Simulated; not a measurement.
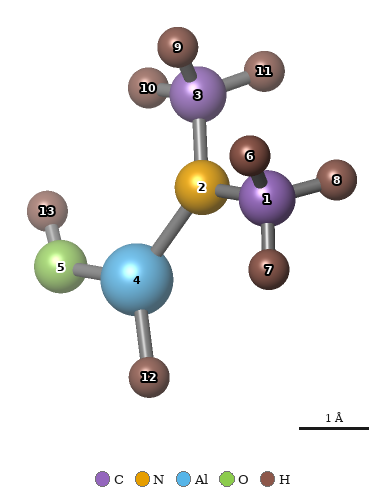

*The structure as given in the input (ball-and-stick view, seen at a tilt; atoms are numbered from 1 in the order of the input). Sticks mark near contacts.*

Molecular dynamics, with input and output: C$_{2}$H$_{8}$AlNO (part 1 of 2)

C$_{2}$H$_{8}$AlNO, SMILES C[N](C)[AlH][OH], computed with RKS revPBE-d4/6-31G*.

The geometry comes from this level: PBE0-D4/def2-TZVP. Figures and captions count atoms from 1; the log counts them from 0 in places.

Input file
```yaml
crystal:
  periodic: [false, false, false]
  atoms:
    - {symbol: C, position_ang: [0.131520, 0.369117, -1.598667]}
    - {symbol: N, position_ang: [0.009630, 0.051900, -0.196473]}
    - {symbol: C, position_ang: [-0.999308, 0.843588, 0.459039]}
    - {symbol: Al, position_ang: [1.014547, -1.183360, 0.582543]}
    - {symbol: O, position_ang: [0.869079, -1.559024, 2.229456]}
    - {symbol: H, position_ang: [0.403773, 1.423124, -1.754891]}
    - {symbol: H, position_ang: [0.903393, -0.245786, -2.069343]}
    - {symbol: H, position_ang: [-0.810185, 0.193090, -2.138744]}
    - {symbol: H, position_ang: [-0.778997, 1.919244, 0.394485]}
    - {symbol: H, position_ang: [-1.072776, 0.586654, 1.518976]}
    - {symbol: H, position_ang: [-1.992499, 0.689782, 0.012211]}
    - {symbol: H, position_ang: [2.079584, -1.964721, -0.271537]}
    - {symbol: H, position_ang: [0.262739, -1.158310, 2.847744]}
basis:
  gaussian: {orbitals: "6-31G*"}
hamiltonian: {xc: {name: revPBE}, dispersion: d4}
md: {timestep: 1 fs, n_steps: 20, ensemble: nve, temperature: 700, initial_velocities: maxwell_boltzmann, seed: 474}
```

Run as:
```bash
dft run in.yaml --threads 4 --pin off --events-out ev --progress --plain --max-ram 10444MiB
```

Output
```
Functional definition: revPBE
  name "revPBE"
  cite "Zhang & Yang, Phys. Rev. Lett. 80, 890 (1998) doi:10.1103/PhysRevLett.80.890"
  cite "Perdew, Burke & Ernzerhof, Phys. Rev. Lett. 77, 3865 (1996) doi:10.1103/PhysRevLett.77.3865"
  parameter kappa = 1.245
  parameter beta = 0.06672455060314922
  exchange = pbe_x(kappa = kappa, mu = beta*pi^2/3)
  correlation = pbe_c(beta = beta)
1213 factors; their error is unknown
mean field evaluation 1: about -12321.0523 eV, gradient 8.5e1 eV
mean field evaluation 2: about -12272.2858 eV, gradient 1.6e2 eV
mean field evaluation 4: about -12335.8728 eV, gradient 1.3e1 eV
mean field evaluation 8: about -12336.1940 eV, gradient 2.5e-1 eV
mean field evaluation 16: about -12336.1234 eV, gradient 2.8e-3 eV
mean field -12336.12336481 eV, -453.3441719319 hartree, gradient 2.6e-5 eV, S^2 0.000000; 0 other end points of the search recorded, 0 dependent functions left out
the calculation of the forces begins
reference -12336.12341633 eV, -453.3441738255 hartree; 24, 24 occupied and 71, 71 virtual orbitals, 1213 factors
md step     0: t =     0.00 fs  T =   700.0 K  F+E_penalty+E_count = -12336.90521845 eV  E_kin = 0.995302 eV  conserved = -12335.90991646 eV  (29 SCF iters)
these checks for a lower state are left out or cut short: starts, cluster_reference, orbital_swaps, neighbouring_geometries, increment
1213 factors; their error is unknown
mean field -12336.08385283 eV, -453.3427198935 hartree, gradient 1.0e-5 eV, S^2 0.000000; 0 other end points of the search recorded, 0 dependent functions left out
[... from here on the field's lines of each further geometry are left out, up to the last ...]
md step     1: t =     1.00 fs  T =   674.1 K  F+E_penalty+E_count = -12336.86275673 eV  E_kin = 0.958487 eV  conserved = -12335.90426947 eV  (32 SCF iters, 5 dispersion substeps)
md step     2: t =     2.00 fs  T =   538.0 K  F+E_penalty+E_count = -12336.65694275 eV  E_kin = 0.764914 eV  conserved = -12335.89202883 eV  (32 SCF iters, 5 dispersion substeps)
md step     3: t =     3.00 fs  T =   410.2 K  F+E_penalty+E_count = -12336.46782292 eV  E_kin = 0.583289 eV  conserved = -12335.88453382 eV  (32 SCF iters, 5 dispersion substeps)
md step     4: t =     4.00 fs  T =   371.4 K  F+E_penalty+E_count = -12336.41305589 eV  E_kin = 0.528075 eV  conserved = -12335.88498046 eV  (32 SCF iters, 5 dispersion substeps)
md step     5: t =     5.00 fs  T =   418.0 K  F+E_penalty+E_count = -12336.48650046 eV  E_kin = 0.594273 eV  conserved = -12335.89222713 eV  (32 SCF iters, 5 dispersion substeps)
md step     6: t =     6.00 fs  T =   477.1 K  F+E_penalty+E_count = -12336.57907917 eV  E_kin = 0.678415 eV  conserved = -12335.90066375 eV  (32 SCF iters, 5 dispersion substeps)
md step     7: t =     7.00 fs  T =   469.8 K  F+E_penalty+E_count = -12336.57091916 eV  E_kin = 0.667950 eV  conserved = -12335.90296922 eV  (32 SCF iters, 5 dispersion substeps)
md step     8: t =     8.00 fs  T =   386.4 K  F+E_penalty+E_count = -12336.44405736 eV  E_kin = 0.549383 eV  conserved = -12335.89467463 eV  (31 SCF iters, 5 dispersion substeps)
md step     9: t =     9.00 fs  T =   321.0 K  F+E_penalty+E_count = -12336.33895074 eV  E_kin = 0.456457 eV  conserved = -12335.88249396 eV  (32 SCF iters, 5 dispersion substeps)
md step    10: t =    10.00 fs  T =   371.2 K  F+E_penalty+E_count = -12336.41821393 eV  E_kin = 0.527833 eV  conserved = -12335.89038078 eV  (32 SCF iters, 5 dispersion substeps)
md step    11: t =    11.00 fs  T =   471.7 K  F+E_penalty+E_count = -12336.57421047 eV  E_kin = 0.670703 eV  conserved = -12335.90350721 eV  (31 SCF iters, 5 dispersion substeps)
md step    12: t =    12.00 fs  T =   497.5 K  F+E_penalty+E_count = -12336.61025304 eV  E_kin = 0.707409 eV  conserved = -12335.90284403 eV  (32 SCF iters, 5 dispersion substeps)
md step    13: t =    13.00 fs  T =   431.2 K  F+E_penalty+E_count = -12336.50970691 eV  E_kin = 0.613040 eV  conserved = -12335.89666699 eV  (32 SCF iters, 5 dispersion substeps)
md step    14: t =    14.00 fs  T =   327.4 K  F+E_penalty+E_count = -12336.35650428 eV  E_kin = 0.465560 eV  conserved = -12335.89094409 eV  (32 SCF iters, 5 dispersion substeps)
md step    15: t =    15.00 fs  T =   252.5 K  F+E_penalty+E_count = -12336.24394369 eV  E_kin = 0.359037 eV  conserved = -12335.88490671 eV  (33 SCF iters, 5 dispersion substeps)
md step    16: t =    16.00 fs  T =   265.8 K  F+E_penalty+E_count = -12336.26275237 eV  E_kin = 0.377962 eV  conserved = -12335.88479045 eV  (32 SCF iters, 5 dispersion substeps)
md step    17: t =    17.00 fs  T =   359.9 K  F+E_penalty+E_count = -12336.40750006 eV  E_kin = 0.511660 eV  conserved = -12335.89584027 eV  (32 SCF iters, 5 dispersion substeps)
md step    18: t =    18.00 fs  T =   430.5 K  F+E_penalty+E_count = -12336.51835934 eV  E_kin = 0.612164 eV  conserved = -12335.90619509 eV  (30 SCF iters, 5 dispersion substeps)
md step    19: t =    19.00 fs  T =   386.2 K  F+E_penalty+E_count = -12336.45217258 eV  E_kin = 0.549102 eV  conserved = -12335.90307040 eV  (32 SCF iters, 5 dispersion substeps)
the calculation of the forces begins
reference -12335.52856235 eV, -453.3223133449 hartree; 24, 24 occupied and 71, 71 virtual orbitals, 1213 factors
1213 factors; their error is unknown
mean field evaluation 192: about -12335.5950 eV, gradient 3.6e-2 eV
mean field -12335.52851074 eV, -453.3223114483 hartree, gradient 3.5e-5 eV, S^2 0.000000; 1 other end points of the search recorded, 0 dependent functions left out
the calculation of the forces begins
reference -12335.52856235 eV, -453.3223133449 hartree; 24, 24 occupied and 71, 71 virtual orbitals, 1213 factors
md step    20: t =    20.00 fs  T =   275.7 K  F+E_penalty+E_count = -12336.27754375 eV  E_kin = 0.392067 eV  conserved = -12335.88547653 eV  (31 SCF iters, 5 dispersion substeps)
```

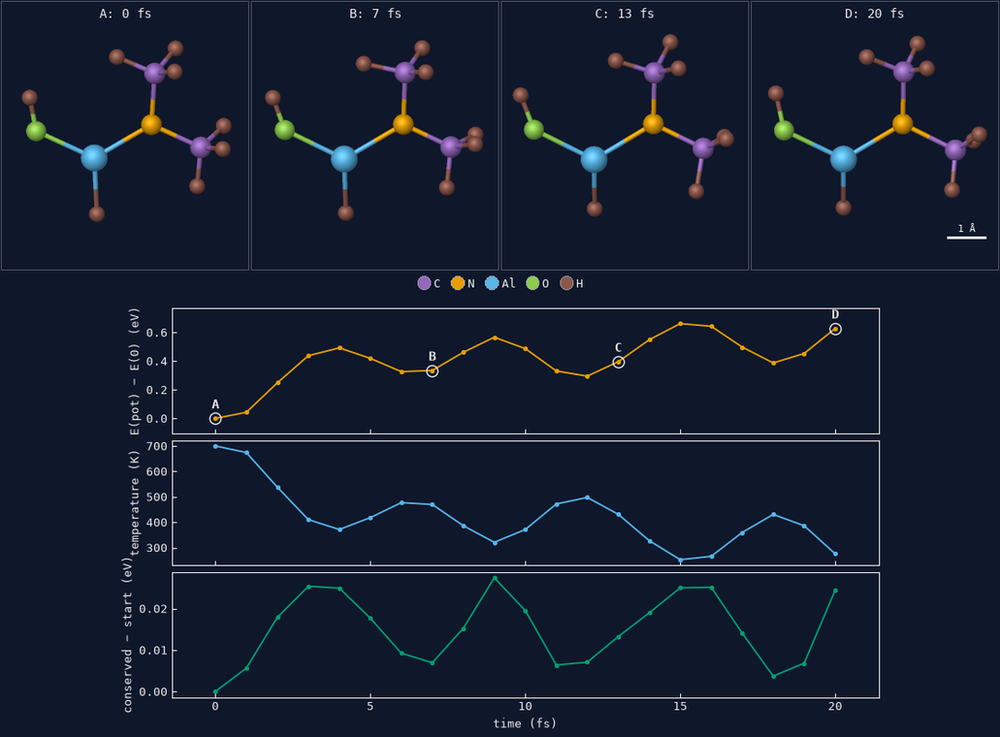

*Frames of the molecular dynamics (ball-and-stick, seen at a tilt) above the curves, on which the letters mark them.*

The trajectory kept here has 21 frames over 20 fs. The temperature starts at 700 K, ranges from 253 to 700 K and averages 370 K over the second half. The potential energy ends 0.628 eV above its first value. The conserved quantity stays within 0.027 eV. After an unweighted best fit of the last frame on the first, the root-mean-square displacement is 0.30 Å, and H7 has moved furthest (0.57 Å).

```
Total energy: -12336.27759536 eV, -453.3498398003 hartree
Atom 0 at     0.189773     0.476423    -1.697478 Å, force    -1.607253     0.506432     2.883461 eV/Å
Atom 1 at    -0.038475     0.032113    -0.230972 Å, force     0.794569     0.091608    -0.682078 eV/Å
Atom 2 at    -1.028661     0.843314     0.500890 Å, force     1.530830    -1.826442     0.795551 eV/Å
Atom 3 at     1.018745    -1.254219     0.564213 Å, force    -1.199109     0.354447     0.796169 eV/Å
Atom 4 at     0.905267    -1.506551     2.319094 Å, force    -0.888114     0.315202     0.266295 eV/Å
Atom 5 at    -0.003337     1.564875    -1.758918 Å, force     0.157511    -0.001485    -0.025832 eV/Å
Atom 6 at     1.185140     0.284695    -2.001531 Å, force     1.400085    -0.439539    -0.452067 eV/Å
Atom 7 at    -0.528061    -0.012816    -2.327872 Å, force    -0.576425    -0.528650    -0.807284 eV/Å
Atom 8 at    -0.928700     1.853539     0.325752 Å, force     0.737232     3.035818    -0.674216 eV/Å
Atom 9 at    -0.986897     0.757461     1.597822 Å, force     0.470760    -0.461453     0.131387 eV/Å
Atom 10 at    -2.031369     0.660157     0.271253 Å, force    -2.261481    -0.963879    -0.879266 eV/Å
Atom 11 at     1.754417    -2.374131    -0.298626 Å, force     0.214036     0.192552     0.020963 eV/Å
Atom 12 at     0.171190    -1.227230     2.957045 Å, force     1.227359    -0.274611    -1.373081 eV/Å
Dipole moment:    -0.271341     0.383292    -0.105539 e Å
```

Trajectory as extended XYZ (Å, eV, eV/Å), 16 of the 21 frames kept, from step=0 to step=20
```
13
Properties=species:S:1:pos:R:3:forces:R:3 step=0 time_fs=0.0 energy=-12336.90522 temperature=700.0
C     0.1315    0.3691   -1.5987    0.0367   0.0276  -0.2025
N     0.0096    0.0519   -0.1965   -0.0392   0.0463  -0.0240
C    -0.9993    0.8436    0.4590   -0.1422   0.1052   0.1148
Al    1.0145   -1.1834    0.5825    0.2981  -0.1683  -0.4050
O     0.8691   -1.5590    2.2295    0.5029  -0.6088   0.3688
H     0.4038    1.4231   -1.7549    0.0932   0.3747  -0.0646
H     0.9034   -0.2458   -2.0693    0.2658  -0.2132  -0.1575
H    -0.8102    0.1931   -2.1387   -0.3321  -0.0565  -0.1987
H    -0.7790    1.9192    0.3945    0.0685   0.3864  -0.0218
H    -1.0728    0.5867    1.5190   -0.0082  -0.1083   0.3727
H    -1.9925    0.6898    0.0122   -0.3575  -0.0460  -0.1566
H     2.0796   -1.9647   -0.2715    0.1701  -0.1272  -0.1276
H     0.2627   -1.1583    2.8477   -0.5559   0.3882   0.5020
13
Properties=species:S:1:pos:R:3:forces:R:3 step=1 time_fs=1.0 energy=-12336.86276 temperature=674.1
C     0.1301    0.3748   -1.5899    0.3729  -0.4793  -1.4239
N     0.0056    0.0540   -0.2047   -0.0608  -0.0515   0.3522
C    -1.0009    0.8439    0.4612   -0.5574   0.9660  -0.5994
Al    1.0168   -1.1870    0.5797    0.1715  -0.1481  -0.2945
O     0.8698   -1.5561    2.2360   -0.2756  -0.0571   1.0374
H     0.3874    1.4330   -1.7559    0.0540   0.3431  -0.0119
H     0.9390   -0.2357   -2.0733   -0.3192   0.2598   0.2595
H    -0.7988    0.1701   -2.1817    0.0651   0.0602   0.2246
H    -0.7586    1.9700    0.3836   -0.4067  -1.0702   0.1019
H    -1.0357    0.5674    1.5162   -0.1577   0.0286   0.4279
H    -2.0299    0.6590   -0.0008    0.7229   0.3210   0.4218
H     2.0617   -2.0021   -0.2840    0.0959  -0.0457  -0.0427
H     0.2505   -1.1694    2.8909    0.2951  -0.1268  -0.4529
13
Properties=species:S:1:pos:R:3:forces:R:3 step=3 time_fs=3.0 energy=-12336.46782 temperature=410.2
C     0.1283    0.3849   -1.5766    0.8151  -0.6723  -3.3189
N    -0.0026    0.0581   -0.2203   -0.0739  -0.2651   1.0782
C    -1.0055    0.8471    0.4638   -0.6987   1.1730  -0.8555
Al    1.0214   -1.1945    0.5738   -0.0396  -0.1691  -0.0573
O     0.8704   -1.5500    2.2513   -0.8951   0.3756   1.4107
H     0.3556    1.4611   -1.7578   -0.0688  -0.0095   0.1050
H     0.9970   -0.2052   -2.0710   -0.9413   0.6958   0.6858
H    -0.7709    0.1271   -2.2573    0.5619   0.2900   0.9156
H    -0.7325    2.0326    0.3656   -0.8897  -2.2839   0.2653
H    -0.9676    0.5314    1.5218   -0.4379   0.3894   0.0572
H    -2.0775    0.6094   -0.0112    1.6928   0.7940   0.9903
H     2.0278   -2.0773   -0.3093   -0.0647   0.1504   0.1415
H     0.2400   -1.1982    2.9575    1.0398  -0.4682  -1.4177
13
Properties=species:S:1:pos:R:3:forces:R:3 step=4 time_fs=4.0 energy=-12336.41306 temperature=371.4
C     0.1283    0.3891   -1.5737    0.9141  -0.4478  -3.7577
N    -0.0068    0.0600   -0.2271   -0.0183  -0.4123   1.3722
C    -1.0087    0.8501    0.4641   -0.4933   0.8677  -0.5846
Al    1.0237   -1.1983    0.5708   -0.1543  -0.1821   0.0926
O     0.8700   -1.5467    2.2602   -0.5940   0.2504   0.8718
H     0.3390    1.4760   -1.7575   -0.1176  -0.2017   0.1444
H     1.0134   -0.1805   -2.0607   -0.9107   0.6605   0.6675
H    -0.7498    0.1092   -2.2834    0.5580   0.3509   1.0548
H    -0.7315    2.0329    0.3601   -0.9392  -2.2755   0.2962
H    -0.9391    0.5180    1.5266   -0.5635   0.5592  -0.2023
H    -2.0783    0.5952   -0.0030    1.6559   0.8740   1.0144
H     2.0103   -2.1132   -0.3204   -0.1246   0.2424   0.2168
H     0.2489   -1.2191    2.9716    0.7874  -0.2856  -1.1859
```

Timing: the run behind this (13 atoms in its input) needed 25 s of wall time on 4 threads of Arm Neoverse V1. The host was shared, and the program was a development build.
